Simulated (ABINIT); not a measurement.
## How SnS2 (Berndtite-2T) absorbs and reflects light

Aim: the dielectric function of SnS2 (Berndtite-2T), and the optical constants that follow from it. The cell comes from an older database entry, whose edges can differ from later determinations, mostly by under a per cent.

Program: ABINIT 10.8.3. Level of theory: DFT, PBE, plane waves with norm-conserving potentials (PseudoDojo), scalar-relativistic, independent-particle linear optical response without local fields. Results are calculated unless marked as measured.

The database entry behind the starting cell differs from later determinations by our own check (c about 0.5 % short), so it need not match the best structure at ambient conditions.

### 1. Starting point

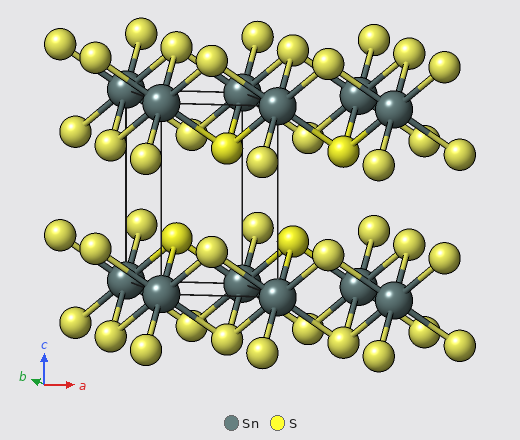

Start, viewed slightly off an axis; tin teal, sulfur yellow. 2×1×1 cells are drawn. Some periodic images of atoms are drawn too.

### 2. Ground state, bands and velocity matrix elements

First the ground state: is it a metal or has it a gap?

This step: DFT, PBE, plane waves with norm-conserving potentials (PseudoDojo), scalar-relativistic, ground state, bands at fixed density and velocity matrix elements (ABINIT 10.8.3).

run.abi reads:

```
# ground state, bands on a dense mesh, and the derivatives d/dk of the wave functions
ndtset 3

ngkpt1 7 7 4
shiftk1 0.0 0.0 0.0
tolvrs1 1.0d-12
nband1 17
prtden1 1

iscf2 -2
getden2 1
ngkpt2 10 10 6
shiftk2 0.0 0.0 0.0
kptopt2 1
nband2 44
nbdbuf2 4
tolwfr2 1.0d-14

optdriver3 8
wfk_task3 "wfk_ddk"
prtevk3 1
getwfk3 2
getden3 1
iscf3 -2
ngkpt3 10 10 6
shiftk3 0.0 0.0 0.0
kptopt3 1
nband3 44

nshiftk 1
occopt 3
tsmear 0.001837
ecut 35.0
nstep 80
iomode 3
chksymbreak 0
chkprim 0
chksymtnons 0
acell 3*1.0 Angstrom
rprim
  3.639000000016 0.000000000000 0.000000000000
  -1.819500000008 3.151466444386 0.000000000000
  0.000000000000 0.000000000000 5.868000000000
natom 3
ntypat 2
znucl 50 16
typat 1 2 2
xred
  0.000000000000 0.000000000000 0.000000000000
  0.666666666667 0.333333333333 0.750000000000
  0.333333333333 0.666666666667 0.250000000000
pseudos "Sn.upf, S.upf"
```

Run with:

```bash
$ mpirun -n 4 abinit run.abi
```

Numbers of over 12 decimals in the logs are rounded to 6 here.

The log of the run:

```text
DATASET    1 : space group P-3 m 1 (#164); Bravais hP (primitive hexag.)
 DATASET    2 : space group P-3 m 1 (#164); Bravais hP (primitive hexag.)
 DATASET    3 : space group P-3 m 1 (#164); Bravais hP (primitive hexag.)
            ngfft          40      40      60
                         0.03061    0.03061    0.01020    0.03061    0.03061    0.03061
                         0.03061    0.03061    0.03061    0.06122    0.06122    0.06122
                         0.06122    0.06122    0.00510    0.03061    0.03061    0.03061
                         0.03061    0.06122    0.03061    0.03061
                         0.01000    0.02000    0.02000    0.02000    0.01000    0.02000
                         0.01000    0.01000    0.00333    0.01000    0.01000    0.01000
                         0.01000    0.01000    0.01000    0.01000    0.01000    0.01000
                         0.02000    0.02000    0.02000    0.02000    0.02000    0.02000
                         0.02000    0.02000    0.02000    0.02000    0.02000    0.02000
                         0.00333    0.01000    0.01000    0.01000    0.01000    0.01000
                         0.01000    0.01000    0.01000    0.01000    0.02000    0.02000
                         0.01000    0.02000    0.02000    0.02000    0.01000    0.02000
                         0.01000    0.01000    0.00333    0.01000    0.01000    0.01000
                         0.01000    0.01000    0.01000    0.01000    0.01000    0.01000
                         0.02000    0.02000    0.02000    0.02000    0.02000    0.02000
                         0.02000    0.02000    0.02000    0.02000    0.02000    0.02000
                         0.00333    0.01000    0.01000    0.01000    0.01000    0.01000
[...]
== DATASET  1 ==================================================================
 Real(R)+Recip(G) space primitive vectors, cartesian coordinates (Bohr,Bohr^-1):
 R(1)=  6.8767134  0.0000000  0.0000000  G(1)=  0.1454183  0.0839573  0.0000000
 R(2)= -3.4383567  5.9554085  0.0000000  G(2)=  0.0000000  0.1679146  0.0000000
 R(3)=  0.0000000  0.0000000 11.0889129  G(3)=  0.0000000  0.0000000  0.0901802
 Unit cell volume ucvol=  4.5413131E+02 bohr^3
 Angles (23,13,12)=  9.00000000E+01  9.00000000E+01  1.20000000E+02 degrees
 getcut: wavevector=  0.0000  0.0000  0.0000  ngfft=  40  40  60
     iter   Etot(hartree)      deltaE(h)  residm     vres2
 ETOT  1  -100.51395002192    -1.005E+02 3.662E-01 2.436E+02
 ETOT  2  -100.91294836312    -3.990E-01 4.356E-02 4.666E+01
 ETOT  3  -100.91848381189    -5.535E-03 3.453E-03 6.739E-01
 ETOT  4  -100.91852057027    -3.676E-05 1.261E-03 4.302E-02
 ETOT  5  -100.91852354595    -2.976E-06 1.780E-03 2.054E-02
 ETOT  6  -100.91852459203    -1.046E-06 4.655E-04 1.569E-03
 ETOT  7  -100.91852464550    -5.347E-08 5.838E-04 4.016E-05
 ETOT  8  -100.91852464725    -1.746E-09 1.255E-04 5.916E-06
 ETOT  9  -100.91852464773    -4.778E-10 1.462E-04 3.415E-08
 ETOT 10  -100.91852464772     3.723E-12 3.561E-05 3.707E-10
 ETOT 11  -100.91852464773    -4.192E-12 3.420E-05 2.164E-11
 ETOT 12  -100.91852464772     2.260E-12 2.805E-05 1.390E-12
 ETOT 13  -100.91852464773    -4.206E-12 1.244E-05 1.600E-14
 At SCF step   13       vres2   =  1.60E-14 < tolvrs=  1.00E-12 =>converged.
 Cartesian components of stress tensor (hartree/bohr^3)
  sigma(1 1)= -1.59259901E-04  sigma(3 2)=  0.00000000E+00
  sigma(2 2)= -1.59259901E-04  sigma(3 1)=  0.00000000E+00
  sigma(3 3)= -1.44117693E-04  sigma(2 1)=  0.00000000E+00
 Mean square residual over all n,k,spin=   91.075E-09; max=  12.440E-06
 Fermi (or HOMO) energy (hartree) =   0.16504   Average Vxc (hartree)=  -0.36087
 Eigenvalues (hartree) for nkpt=  28  k points:
 kpt#   1, nband= 17, wtk=  0.00510, kpt=  0.0000  0.0000  0.0000 (reduced coord)
  -0.63329   -0.63329   -0.63164   -0.63063   -0.63063   -0.37203   -0.29514   -0.07025
   0.11441    0.11441    0.12412    0.12412    0.13858    0.21034    0.27292    0.33793
   2.00000    2.00000    2.00000    2.00000    2.00000    2.00000    2.00000    2.00000
   2.00000    2.00000    2.00000    2.00000    2.00000    0.00000    0.00000    0.00000
kinetic             :  5.51084659605664E+01
hartree             :  2.82570319911326E+01
xc                  : -2.84564341202646E+01
Ewald energy        : -5.87863436535509E+01
psp_core            :  2.90196295832717E+00
local_psp           : -8.03566517538034E+01
non_local_psp       : -1.95865560278429E+01
internal            : -1.00918524645436E+02
'-kT*entropy'       : -2.29276994868823E-09
total_energy        : -1.00918524647728E+02
total_energy_eV     : -2.74613295356389E+03
 Cartesian components of stress tensor (hartree/bohr^3)
  sigma(1 1)= -1.59259901E-04  sigma(3 2)=  0.00000000E+00
  sigma(2 2)= -1.59259901E-04  sigma(3 1)=  0.00000000E+00
  sigma(3 3)= -1.44117693E-04  sigma(2 1)=  0.00000000E+00
-Cartesian components of stress tensor (GPa)         [Pressure=  4.5371E+00 GPa]
== DATASET  2 ==================================================================
 Real(R)+Recip(G) space primitive vectors, cartesian coordinates (Bohr,Bohr^-1):
 R(1)=  6.8767134  0.0000000  0.0000000  G(1)=  0.1454183  0.0839573  0.0000000
 R(2)= -3.4383567  5.9554085  0.0000000  G(2)=  0.0000000  0.1679146  0.0000000
 R(3)=  0.0000000  0.0000000 11.0889129  G(3)=  0.0000000  0.0000000  0.0901802
 Unit cell volume ucvol=  4.5413131E+02 bohr^3
 Angles (23,13,12)=  9.00000000E+01  9.00000000E+01  1.20000000E+02 degrees
 getcut: wavevector=  0.0000  0.0000  0.0000  ngfft=  40  40  60
 Mean square residual over all n,k,spin=   53.435E-16; max=  99.882E-16
 Eigenvalues (hartree) for nkpt=  72  k points:
 kpt#   1, nband= 44, wtk=  0.00167, kpt=  0.0000  0.0000  0.0000 (reduced coord)
  -0.63329   -0.63329   -0.63164   -0.63063   -0.63063   -0.37203   -0.29514   -0.07025
   0.11441    0.11441    0.12412    0.12412    0.13858    0.21034    0.27292    0.33793
   0.33793    0.46523    0.48631    0.48631    0.53046    0.54756    0.54756    0.56801
   0.58292    0.58292    0.64217    0.66231    0.81313    0.81313    0.87927    0.88323
   0.93035    0.93035    0.99751    0.99751    1.02384    1.02384    1.04798    1.11302
   1.23781    1.23963    1.24484    1.24589
== DATASET  3 ==================================================================
            ngfft          40      40      60
[...]
0.03061    0.06122    0.03061    0.03061
[...]
0.01000    0.01000    0.01000    0.01000    0.02000    0.02000
                         0.01000    0.02000    0.02000    0.02000    0.01000    0.02000
                         0.01000    0.01000    0.00333    0.01000    0.01000    0.01000
                         0.01000    0.01000    0.01000    0.01000    0.01000    0.01000
                         0.02000    0.02000    0.02000    0.02000    0.02000    0.02000
                         0.02000    0.02000    0.02000    0.02000    0.02000    0.02000
                         0.00333    0.01000    0.01000    0.01000    0.01000    0.01000
                         0.01000    0.01000    0.01000    0.01000    0.02000    0.02000
[shortened to cell, iterations, levels, energies and stress; the echo of variables, forces, comments, warnings and credits are left out]
```

Elapsed: 92 s, on 4 MPI ranks of Intel Xeon 6975P-C (Granite Rapids), shared host; peak memory 0.15 GiB; 6.1 min of CPU time.

Read-outs, printed or worked out from the files:

```
total energy           : -100.9 Ha
gap on the k-mesh      : 1.414 eV
direct gap on the mesh : 1.953 eV
```

There is a gap, 1.41 eV on this mesh (points off the mesh can give less), so no carriers' term is needed.

### 3. Optical response

With the density converged, the vertical transitions are summed over the zone.

This step: DFT, PBE, plane waves with norm-conserving potentials (PseudoDojo), scalar-relativistic, independent-particle linear optical response without local fields (ABINIT 10.8.3).

optic.abi reads:

```
&FILES
 ddkfile_1 = 'runo_DS3_1_EVK.nc',
 ddkfile_2 = 'runo_DS3_2_EVK.nc',
 ddkfile_3 = 'runo_DS3_3_EVK.nc',
 wfkfile = 'runo_DS2_WFK.nc'
/
&PARAMETERS
 broadening = 0.001837,
 domega = 0.0020212,
 maxomega = 0.80849,
 scissor = 0.0,
 tolerance = 0.002,
 nband_sum = 40
/
&COMPUTATIONS
 num_lin_comp = 2,
 lin_comp = 11, 33,
 num_nonlin_comp = 0,
 num_linel_comp = 0,
 num_nonlin2_comp = 0
/
```

Run with:

```bash
$ optic optic.abi
```

The log of the run:

```text

 OPTIC has originally been developed by
 S. Sharma, J. K. Dewhurst and C. Ambrosch-Draxl, Phys. Rev. B 67, 165332 (2003), and
 S. Sharma and C. Ambrosch-Draxl, Physica Scripta T 109 (2004).

 rprimd(bohr)      =   6.87671   0.00000   0.00000
                      -3.43836   5.95541   0.00000
                       0.00000   0.00000  11.08891
 natom             =       3
 nkpt,mband        =      72      44
 ecut              =  35.00000 Ha
 newocc: new Fermi energy is       0.165041 , with nelect=     26.000000, Number of bisection calls: 26
 Fermi level: 4.4910  (eV)

 fermie            =   0.16504 Ha   4.49099 eV
 Scissor shift     =   0.00000 Ha
 Tolerance on closeness to singularities     =   0.00200 Ha
 Smearing factor      =   0.00184 Ha
 Will use the antiresonant approximation (meaning that the antiresonant terms are neglected)
 Will not perform the bands decomposition
 linear coeffs to be calculated :
 11 33
 non-linear coeffs to be calculated :

 electronic part of electro-optic coeffs to be calculated :

 non-linear coeffs (V2) to be calculated :

 linear optic matrix elements will be printed :0
 optic : Call pmat2cart
 No scissor shift to be applied. Returning to main optic routine.
 optic : Call linopt
  linopt            1           1
 calculated the component:           1           1   of dielectric function
  with broadening:         (0.000000,1.83700000000000009E-003)
 and scissors shift:   0.000000
 energy window:   48.808767      eV   1.793689      Ha
  linopt            3           3
 calculated the component:           3           3   of dielectric function
  with broadening:         (0.000000,1.83700000000000009E-003)
 and scissors shift:   0.000000
 energy window:   48.808767      eV   1.793689      Ha
 optic : Call nlinopt
 optic : Call linelop
 optic : Call nonlinopt

================================================================================

 Calculation completed.
-
program: optic
version: 10.8.3
start_datetime:
end_datetime:
overall_cpu_time:           0.4
overall_wall_time:           0.4
mpi_procs: 1
omp_threads: 1
...
```

Run time: 1.1 s. Hardware: 1 thread; peak memory 0.06 GiB.

This step gave:

| Property | Result |
| --- | --- |
| electronic dielectric constant ε∞, mean over x, y and z (by symmetry where fewer were run) | 8.791 |
| centre of weight of the strongest loss peak in the window | 18.68 eV |

The Im ε has structure finer than the step of the table below, so its rows give means over 1 eV, whole bins alone (the curve runs from 0.0550 to 21.9 eV). Peaks (eV: height): E ∥ x 3.0: 7.03, 4.1: 16.7, 4.9: 18.5, 5.8: 18.2, 6.4: 13.2, 8.9: 7.54; E ∥ z 2.4: 9.21, 3.8: 5.27, 5.5: 15.8, 5.9: 18.2, 6.4: 21.3, 7.1: 12.7, 9.1: 5.83.

Sum at mesh points, not converged in k; values under the direct gap are tails of Lorentzian lines. The Im ε by photon energy; means over each step:

| photon energy (eV) | E ∥ x | E ∥ z |
| --- | --- | --- |
| 1 | 0.0538 | 0.0688 |
| 2 | 1.02 | 2.93 |
| 3 | 4.20 | 5.21 |
| 4 | 11.9 | 3.65 |
| 5 | 13.3 | 8.03 |
| 6 | 12.5 | 14.7 |
| 7 | 6.35 | 10.1 |
| 8 | 3.80 | 4.01 |
| 9 | 4.71 | 4.60 |
| 10 | 2.87 | 3.52 |
| 11 | 1.92 | 1.88 |
| 12 | 1.29 | 1.41 |
| 13 | 1.10 | 1.21 |
| 14 | 0.892 | 0.794 |
| 15 | 0.553 | 0.451 |
| 16 | 0.401 | 0.417 |
| 17 | 0.337 | 0.378 |
| 18 | 0.261 | 0.292 |
| 19 | 0.201 | 0.242 |
| 20 | 0.167 | 0.174 |
| 21 | 0.109 | 0.113 |

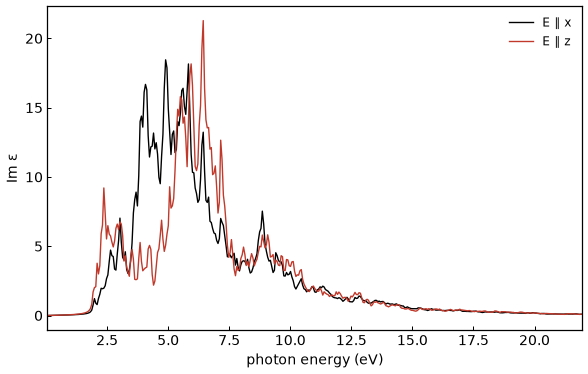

Im ε against photon energy.

The reflectivity at normal incidence has structure finer than the step of the table below, so its rows give means over 1 eV, whole bins alone (the curve runs from 0.0550 to 21.9 eV). Peaks (eV: height): E ∥ x 5.9: 59.1, 6.5: 58.0, 7.4: 54.2, 9.7: 53.7, 10.2: 58.0, 11.7: 54.5, 14.7: 53.7; E ∥ z 7.0: 56.5, 7.4: 66.4, 7.7: 62.5, 10.6: 58.9, 13.0: 58.4, 13.3: 59.4, 15.0: 60.4.

Sum at mesh points, not converged in k. Reflectivity at normal incidence against photon energy; means over each step:

| photon energy (eV) | E ∥ x (%) | E ∥ z (%) |
| --- | --- | --- |
| 1 | 26.0 | 25.0 |
| 2 | 29.9 | 31.1 |
| 3 | 32.9 | 27.2 |
| 4 | 41.3 | 25.6 |
| 5 | 42.3 | 35.5 |
| 6 | 50.3 | 44.9 |
| 7 | 51.4 | 55.9 |
| 8 | 40.5 | 45.6 |
| 9 | 41.2 | 39.9 |
| 10 | 50.0 | 46.4 |
| 11 | 46.9 | 52.5 |
| 12 | 50.4 | 47.1 |
| 13 | 43.3 | 47.6 |
| 14 | 44.8 | 49.7 |
| 15 | 49.8 | 53.0 |
| 16 | 45.0 | 41.7 |
| 17 | 38.5 | 34.1 |
| 18 | 31.8 | 28.5 |
| 19 | 22.9 | 22.0 |
| 20 | 14.7 | 16.0 |
| 21 | 8.63 | 9.06 |

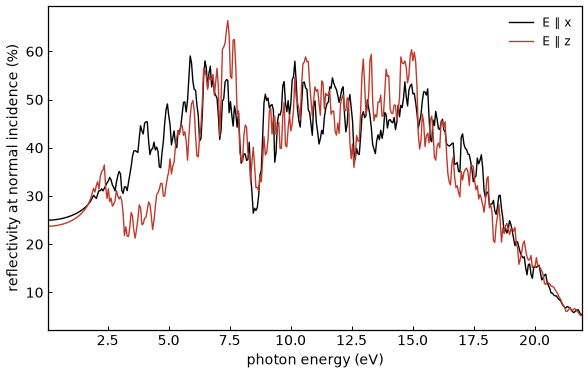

Reflectivity at normal incidence, plotted against photon energy.

The loss function −Im 1/ε at q → 0 has structure finer than the step of the table below, so its rows give means over 1 eV, whole bins alone (the curve runs from 0.0550 to 21.9 eV). Peaks (eV: height): E ∥ x 18.6: 4.96, 19.0: 4.63; E ∥ z 18.3: 4.27, 18.6: 4.26, 19.2: 4.51, 19.6: 4.00.

Sum at mesh points, not converged in k; values under the direct gap are tails of Lorentzian lines. Table of loss function −Im 1/ε at q → 0 by energy loss; means over each step:

| energy loss (eV) | E ∥ x | E ∥ z |
| --- | --- | --- |
| 1 | 5.8e-4 | 8.2e-4 |
| 2 | 0.00673 | 0.0182 |
| 3 | 0.0244 | 0.0655 |
| 4 | 0.0416 | 0.0488 |
| 5 | 0.0636 | 0.0380 |
| 6 | 0.0780 | 0.0620 |
| 7 | 0.119 | 0.0789 |
| 8 | 0.218 | 0.184 |
| 9 | 0.181 | 0.191 |
| 10 | 0.200 | 0.194 |
| 11 | 0.286 | 0.238 |
| 12 | 0.341 | 0.358 |
| 13 | 0.501 | 0.399 |
| 14 | 0.567 | 0.518 |
| 15 | 0.744 | 0.817 |
| 16 | 1.34 | 1.50 |
| 17 | 2.23 | 2.20 |
| 18 | 3.65 | 3.33 |
| 19 | 4.20 | 3.74 |
| 20 | 2.69 | 2.97 |
| 21 | 1.11 | 1.22 |

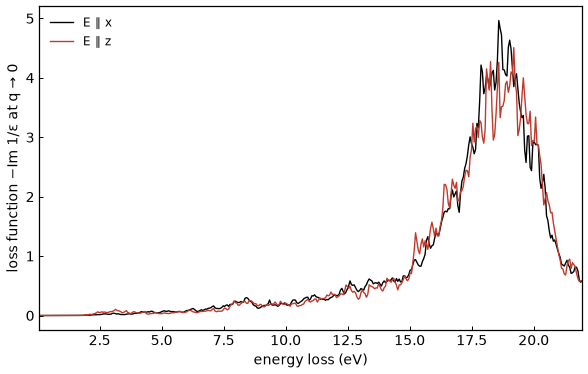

Loss function −Im 1/ε at q → 0 against energy loss.

From ε follow the optical constants at some laser and lamp lines:

| wavelength (nm) | n x | k x | R (%) x | 1/α x | n z | k z | R (%) z | 1/α z |
| --- | --- | --- | --- | --- | --- | --- | --- | --- |
| 1550 | 3.04 | 0.006 | 25.5 | 20 µm | 2.95 | 0.007 | 24.4 | 17 µm |
| 633 | 3.41 | 0.154 | 29.9 | 327 nm | 3.50 | 0.271 | 31.1 | 186 nm |
| 532 | 3.51 | 0.278 | 31.2 | 152 nm | 3.64 | 1.039 | 35.8 | 41 nm |
| 405 | 3.40 | 0.860 | 32.4 | 37 nm | 2.80 | 1.190 | 29.3 | 27 nm |
| 365 | 3.75 | 0.432 | 34.0 | 67 nm | 2.73 | 0.533 | 23.1 | 55 nm |
| 308 | 4.04 | 2.007 | 45.1 | 12 nm | 2.90 | 0.580 | 25.4 | 42 nm |
| 193 | 2.24 | 2.924 | 53.0 | 5.3 nm | 3.20 | 3.274 | 55.0 | 4.7 nm |

Below the direct gap, k and the depth come from the tails of the Lorentzian lines, not from transitions.

Rows near the edge hang on the gap, which this functional as a rule makes too small, and phonon-assisted absorption is left out.

### 4. Results

```yaml
electronic_dielectric_constant_eps_infinity_mean_over_x_y_and_z_by_symmetry_where_fewer_were_run_independent_particles: 8.79
centre_of_weight_of_the_strongest_loss_peak_in_the_window_first_axis: 18.7 eV
```

In words: At this level (PBE, independent particles) SnS2 has a mean ε∞ = 8.79 and n = 3.04 at 1550 nm (E ∥ x). On the mesh the gap is 1.41 eV and the least direct gap 1.95 eV, so on this mesh the band edges lie at different points. The static values by axis are 8.99 (x), 8.40 (z). Excitons and phonon-assisted transitions are missing, and so are local fields; PBE gaps are as a rule too small, which pulls the onset down and ε∞ up. Spin-orbit coupling is left out although heavy atoms are present. The mesh misses the corner K of the hexagonal zone, so gaps read from it can be too wide where band edges lie there. The sum runs over mesh points 0.20 Å⁻¹ apart with no interpolation, so peaks are partly noise of the mesh and static values carry its error. Besides steps told in other documents, this task had 1 run with a known fault of program or setting; those not told in a step above aren't shown.

[Logs are printed without paths, hosts, clocks, repeated set-up lines and the standing remarks that a program may print on its own settings, such as how far it seeks lower states.]

[Hosts, paths, dates, database ids (printed as entryN), source tags and the programs' standing remarks are cut or masked in the printed files.]
